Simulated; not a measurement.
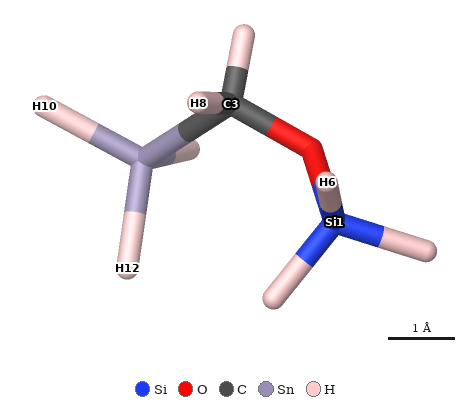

The starting structure (stick view, seen at a tilt; atoms are numbered from 1 in the order of the input). Sticks mark near contacts.

Molecular dynamics of CH₈OSiSn (part 1 of 2)

CH₈OSiSn, SMILES [SiH3]O[CH2][SnH3], computed with RKS revPBE-d4/def2-SVP.

The geometry comes from this level: PBE0-D4/def2-TZVP. Figures and captions count atoms from 1; the log counts them from 0 in places.

The input:
```yaml
crystal:
  periodic: [false, false, false]
  atoms:
    - {symbol: Si, position_ang: [-1.760919, 1.088680, 0.274104]}
    - {symbol: O, position_ang: [-1.096322, -0.401573, 0.067269]}
    - {symbol: C, position_ang: [0.143216, -0.767344, 0.641492]}
    - {symbol: Sn, position_ang: [1.743534, -0.675876, -0.824564]}
    - {symbol: H, position_ang: [-3.074611, 1.056493, -0.406888]}
    - {symbol: H, position_ang: [-1.922562, 1.386969, 1.724569]}
    - {symbol: H, position_ang: [-0.897857, 2.148555, -0.317702]}
    - {symbol: H, position_ang: [0.399526, -0.139969, 1.504220]}
    - {symbol: H, position_ang: [0.064631, -1.795287, 1.003138]}
    - {symbol: H, position_ang: [3.237428, -1.047693, -0.078736]}
    - {symbol: H, position_ang: [1.428247, -1.803895, -2.065120]}
    - {symbol: H, position_ang: [1.812588, 0.895639, -1.487881]}
basis:
  gaussian: {orbitals: def2-SVP}
hamiltonian: {xc: {name: revPBE}, dispersion: d4}
md: {timestep: 2 fs, n_steps: 20, ensemble: nvt_nose_hoover, temperature: 1000, initial_velocities: maxwell_boltzmann, seed: 717}
```

Hardware: 4 threads of Intel Xeon, 15 GiB of memory available, shared host.

Launch command:
```bash
dft run in.yaml --threads 4 --pin off --events-out ev --progress --plain --max-ram 10444MiB
```

Output:
```
Functional definition: revPBE
  name "revPBE"
  cite "Zhang & Yang, Phys. Rev. Lett. 80, 890 (1998) doi:10.1103/PhysRevLett.80.890"
  cite "Perdew, Burke & Ernzerhof, Phys. Rev. Lett. 77, 3865 (1996) doi:10.1103/PhysRevLett.77.3865"
  parameter kappa = 1.245
  parameter beta = 0.06672455060314922
  exchange = pbe_x(kappa = kappa, mu = beta*pi^2/3)
  correlation = pbe_c(beta = beta)
1252 factors; their error is unknown
mean field evaluation 1: about -16909.7774 eV, gradient 5.3e1 eV
mean field evaluation 2: about -16884.3769 eV, gradient 1.2e2 eV
mean field evaluation 4: about -16916.0789 eV, gradient 9.9e0 eV
mean field evaluation 8: about -16916.2342 eV, gradient 1.6e-1 eV
mean field -16916.23423795 eV, -621.6601420092 hartree, gradient 7.1e-5 eV, S^2 0.000000; 0 other end points of the search recorded, 0 dependent functions left out
the calculation of the forces begins
reference -16916.23429705 eV, -621.6601441811 hartree; 29, 29 occupied and 83, 83 virtual orbitals, 1252 factors
md step     0: t =     0.00 fs  T =  1000.0 K  F+E_penalty+E_count = -16916.96825720 eV  E_kin = 1.292600 eV  conserved = -16915.67565721 eV  (24 SCF iters)
these checks for a lower state are left out or cut short: starts, cluster_reference, orbital_swaps, neighbouring_geometries, increment
1252 factors; their error is unknown
mean field evaluation 16: about -16916.1111 eV, gradient 5.5e0 eV
mean field -16916.13010091 eV, -621.6563150437 hartree, gradient 1.9e-5 eV, S^2 0.000000; 0 other end points of the search recorded, 0 dependent functions left out
[... from here on the field's lines of each further geometry are left out, up to the last ...]
md step     1: t =     2.00 fs  T =   926.4 K  F+E_penalty+E_count = -16916.86197418 eV  E_kin = 1.197428 eV  conserved = -16915.66455503 eV  (27 SCF iters, 9 dispersion substeps)
md step     2: t =     4.00 fs  T =   764.8 K  F+E_penalty+E_count = -16916.65298027 eV  E_kin = 0.988608 eV  conserved = -16915.66445974 eV  (27 SCF iters, 9 dispersion substeps)
md step     3: t =     6.00 fs  T =   571.5 K  F+E_penalty+E_count = -16916.39012668 eV  E_kin = 0.738784 eV  conserved = -16915.65165207 eV  (28 SCF iters, 9 dispersion substeps)
md step     4: t =     8.00 fs  T =   455.4 K  F+E_penalty+E_count = -16916.24299294 eV  E_kin = 0.588674 eV  conserved = -16915.65502062 eV  (27 SCF iters, 9 dispersion substeps)
md step     5: t =    10.00 fs  T =   393.7 K  F+E_penalty+E_count = -16916.17131964 eV  E_kin = 0.508904 eV  conserved = -16915.66368057 eV  (28 SCF iters, 9 dispersion substeps)
md step     6: t =    12.00 fs  T =   343.3 K  F+E_penalty+E_count = -16916.08975041 eV  E_kin = 0.443796 eV  conserved = -16915.64793929 eV  (29 SCF iters, 9 dispersion substeps)
md step     7: t =    14.00 fs  T =   397.3 K  F+E_penalty+E_count = -16916.17011415 eV  E_kin = 0.513608 eV  conserved = -16915.65947159 eV  (28 SCF iters, 9 dispersion substeps)
md step     8: t =    16.00 fs  T =   492.6 K  F+E_penalty+E_count = -16916.29371157 eV  E_kin = 0.636670 eV  conserved = -16915.66146469 eV  (29 SCF iters, 9 dispersion substeps)
md step     9: t =    18.00 fs  T =   576.7 K  F+E_penalty+E_count = -16916.39954814 eV  E_kin = 0.745435 eV  conserved = -16915.66057287 eV  (29 SCF iters, 9 dispersion substeps)
md step    10: t =    20.00 fs  T =   650.2 K  F+E_penalty+E_count = -16916.49645068 eV  E_kin = 0.840416 eV  conserved = -16915.66510644 eV  (29 SCF iters, 9 dispersion substeps)
md step    11: t =    22.00 fs  T =   690.4 K  F+E_penalty+E_count = -16916.53846347 eV  E_kin = 0.892444 eV  conserved = -16915.65819955 eV  (29 SCF iters, 9 dispersion substeps)
md step    12: t =    24.00 fs  T =   737.5 K  F+E_penalty+E_count = -16916.60358397 eV  E_kin = 0.953231 eV  conserved = -16915.66608659 eV  (28 SCF iters, 9 dispersion substeps)
md step    13: t =    26.00 fs  T =   732.3 K  F+E_penalty+E_count = -16916.59559631 eV  E_kin = 0.946610 eV  conserved = -16915.66859641 eV  (29 SCF iters, 9 dispersion substeps)
md step    14: t =    28.00 fs  T =   656.4 K  F+E_penalty+E_count = -16916.48032384 eV  E_kin = 0.848457 eV  conserved = -16915.65535362 eV  (28 SCF iters, 9 dispersion substeps)
md step    15: t =    30.00 fs  T =   604.7 K  F+E_penalty+E_count = -16916.41681464 eV  E_kin = 0.781659 eV  conserved = -16915.66240267 eV  (29 SCF iters, 9 dispersion substeps)
md step    16: t =    32.00 fs  T =   545.5 K  F+E_penalty+E_count = -16916.33516843 eV  E_kin = 0.705149 eV  conserved = -16915.66095022 eV  (28 SCF iters, 9 dispersion substeps)
md step    17: t =    34.00 fs  T =   486.5 K  F+E_penalty+E_count = -16916.25143254 eV  E_kin = 0.628790 eV  conserved = -16915.65713850 eV  (28 SCF iters, 9 dispersion substeps)
md step    18: t =    36.00 fs  T =   448.5 K  F+E_penalty+E_count = -16916.20258725 eV  E_kin = 0.579672 eV  conserved = -16915.66090766 eV  (28 SCF iters, 9 dispersion substeps)
md step    19: t =    38.00 fs  T =   426.2 K  F+E_penalty+E_count = -16916.15929472 eV  E_kin = 0.550962 eV  conserved = -16915.64986701 eV  (29 SCF iters, 9 dispersion substeps)
the calculation of the forces begins
reference -16915.53194696 eV, -621.6343332916 hartree; 29, 29 occupied and 83, 83 virtual orbitals, 1252 factors
1252 factors; their error is unknown
mean field evaluation 192: about -16915.5319 eV, gradient 8.5e-5 eV
mean field -16915.53188768 eV, -621.6343311129 hartree, gradient 2.0e-5 eV, S^2 0.000000; 1 other end points of the search recorded, 0 dependent functions left out
the calculation of the forces begins
reference -16915.53194696 eV, -621.6343332916 hartree; 29, 29 occupied and 83, 83 virtual orbitals, 1252 factors
md step    20: t =    40.00 fs  T =   493.2 K  F+E_penalty+E_count = -16916.25115530 eV  E_kin = 0.637467 eV  conserved = -16915.65924178 eV  (28 SCF iters, 9 dispersion substeps)
```

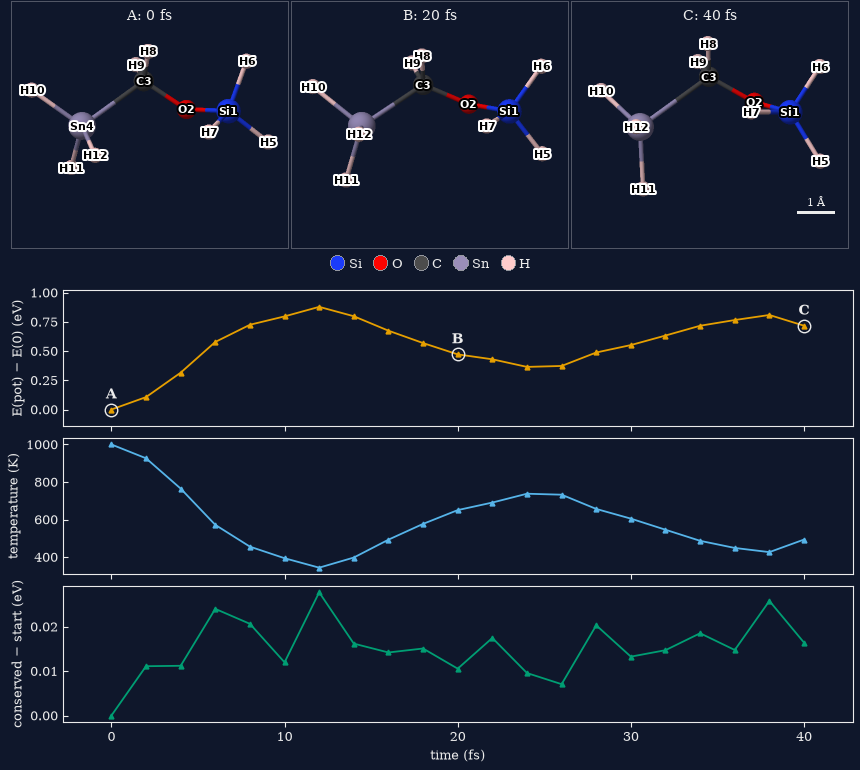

Frames of the molecular dynamics (ball-and-stick, seen at a tilt) above the curves, on which the letters mark them. The trajectory kept here has 21 frames over 40 fs. The temperature starts at 1000 K, ranges from 343 to 1000 K and averages 588 K over the second half. The potential energy ends 0.717 eV above its first value. The conserved quantity stays within 0.028 eV. After an unweighted best fit of the last frame on the first, the root-mean-square displacement is 0.48 Å, and H11 has moved furthest (0.78 Å).

```
Total energy: -16916.25121458 eV, -621.6607658890 hartree
Atom 0 at    -1.834474     1.089859     0.215512 Å, force     0.365281     2.260157    -0.162692 eV/Å
Atom 1 at    -1.287595    -0.441202     0.344325 Å, force     0.934501    -2.152495     0.472725 eV/Å
Atom 2 at     0.043016    -0.725417     0.820942 Å, force     0.467400    -0.688293    -0.449280 eV/Å
Atom 3 at     1.794688    -0.675463    -0.867769 Å, force    -1.762333    -0.456323     0.816828 eV/Å
Atom 4 at    -2.807634     1.430521    -0.977866 Å, force     0.554566    -0.546521     0.927967 eV/Å
Atom 5 at    -2.296594     1.562778     1.584015 Å, force    -0.382306     0.024832    -0.336823 eV/Å
Atom 6 at    -0.478242     1.766904     0.024727 Å, force    -0.404465     0.528396    -0.275668 eV/Å
Atom 7 at     0.448491    -0.116649     1.702824 Å, force    -0.675213     0.000869    -0.804840 eV/Å
Atom 8 at     0.067492    -1.796600     1.200702 Å, force    -0.111891     0.642498    -0.496392 eV/Å
Atom 9 at     2.657784    -1.925827    -0.042844 Å, force     0.419918     0.023822    -0.279191 eV/Å
Atom 10 at     1.269338    -1.058853    -2.522444 Å, force     0.150795    -0.023966     0.566474 eV/Å
Atom 11 at     2.441695     0.886441    -0.908609 Å, force     0.443748     0.387026     0.020891 eV/Å
Dipole moment:     0.115894     0.029007     0.022386 e Å
```

Trajectory as extended XYZ (Å, eV, eV/Å), 17 of the 21 frames kept, from step=0 to step=20:
```
12
Properties=species:S:1:pos:R:3:forces:R:3 step=0 time_fs=0.0 energy=-16916.96826 temperature=1000.0
Si   -1.7609    1.0887    0.2741   -0.4153   0.8636   0.0725
O    -1.0963   -0.4016    0.0673    0.1382  -1.0346  -0.3513
C     0.1432   -0.7673    0.6415   -0.1521   0.0600  -0.1482
Sn    1.7435   -0.6759   -0.8246    0.1565  -0.0032  -0.0916
H    -3.0746    1.0565   -0.4069   -0.3064   0.0149  -0.1467
H    -1.9226    1.3870    1.7246   -0.0591   0.0933   0.3454
H    -0.8979    2.1486   -0.3177    0.1805   0.2761  -0.1390
H     0.3995   -0.1400    1.5042    0.1949   0.3033   0.4793
H     0.0646   -1.7953    1.0031    0.0236  -0.5835   0.2086
H     3.2374   -1.0477   -0.0787    0.2983  -0.0699   0.1298
H     1.4282   -1.8039   -2.0651   -0.0643  -0.2044  -0.2329
H     1.8126    0.8956   -1.4879    0.0052   0.2842  -0.1259
12
Properties=species:S:1:pos:R:3:forces:R:3 step=1 time_fs=2.0 energy=-16916.86197 temperature=926.4
Si   -1.7609    1.0952    0.2733    0.2705   1.1623  -0.0641
O    -1.1137   -0.4160    0.0877    0.4347  -0.9173  -0.4143
C     0.1583   -0.7644    0.6143   -0.5707   0.7483  -0.1703
Sn    1.7416   -0.6761   -0.8231    0.6107  -0.3210  -0.7421
H    -3.0126    0.9406   -0.4855   -0.5296   0.2799  -0.1184
H    -1.9289    1.3984    1.7387   -0.1366   0.0464   0.0442
H    -0.8727    2.2431   -0.2960   -0.3896  -0.5827   0.1728
H     0.4044   -0.0836    1.4345    0.3966   0.1009   0.6986
H     0.1367   -1.7840    0.9632   -0.1373  -0.9638   0.5686
H     3.2575   -1.0648   -0.1052    0.1344  -0.1102   0.1638
H     1.4674   -1.8194   -2.1129   -0.0300   0.1712   0.1095
H     1.9155    0.9091   -1.4118   -0.0531   0.3860  -0.2483
12
Properties=species:S:1:pos:R:3:forces:R:3 step=2 time_fs=4.0 energy=-16916.65298 temperature=764.8
Si   -1.7605    1.1034    0.2725    0.1620   1.0128  -0.2461
O    -1.1301   -0.4327    0.1071    0.7643  -0.7202  -0.3850
C     0.1716   -0.7590    0.5866   -0.8240   0.3756   0.9563
Sn    1.7399   -0.6764   -0.8219    1.2356  -0.2823  -1.4004
H    -2.9708    0.8354   -0.5686   -0.2782   0.5889   0.1909
H    -1.9404    1.4116    1.7546   -0.1844  -0.0219  -0.2642
H    -0.8625    2.3154   -0.2677   -0.6291  -1.0374   0.2430
H     0.4245   -0.0234    1.3915    0.3154  -0.5726   0.2543
H     0.2036   -1.8097    0.9450   -0.2712   0.1535   0.3811
H     3.2828   -1.0861   -0.1254   -0.1213  -0.1162   0.1559
H     1.5054   -1.8283   -2.1564   -0.0279   0.4427   0.3551
H     2.0163    0.9374   -1.3453   -0.1412   0.1770  -0.2409
12
Properties=species:S:1:pos:R:3:forces:R:3 step=4 time_fs=8.0 energy=-16916.24299 temperature=455.4
Si   -1.7596    1.1231    0.2695   -0.6782  -0.5460  -0.5177
O    -1.1566   -0.4705    0.1434    1.2062   0.0655  -0.2056
C     0.1897   -0.7462    0.5433   -1.1796  -0.2275   2.0576
Sn    1.7379   -0.6773   -0.8210    2.4129   0.3588  -2.1552
H    -2.9071    0.7045   -0.6990    0.1439   1.0889   0.7470
H    -1.9860    1.4335    1.7502   -0.2629  -0.0890  -0.3584
H    -0.9121    2.3384   -0.1872   -0.1956  -0.7151  -0.1224
H     0.4950    0.0161    1.3231    0.0581  -0.7538   0.0810
H     0.3000   -1.8093    0.9433   -0.5059   0.9044   0.1282
H     3.3105   -1.1416   -0.1483   -0.4767  -0.0968   0.1617
H     1.5770   -1.7913   -2.2000   -0.1099   0.4863   0.3168
H     2.1968    1.0005   -1.2375   -0.4124  -0.4758  -0.1330
```

Time and hardware: the run behind this (12 atoms in its input) took 17 s of wall time on 4 threads of Intel Xeon Platinum 8488C. The machine was shared with other jobs. The program was a development build.
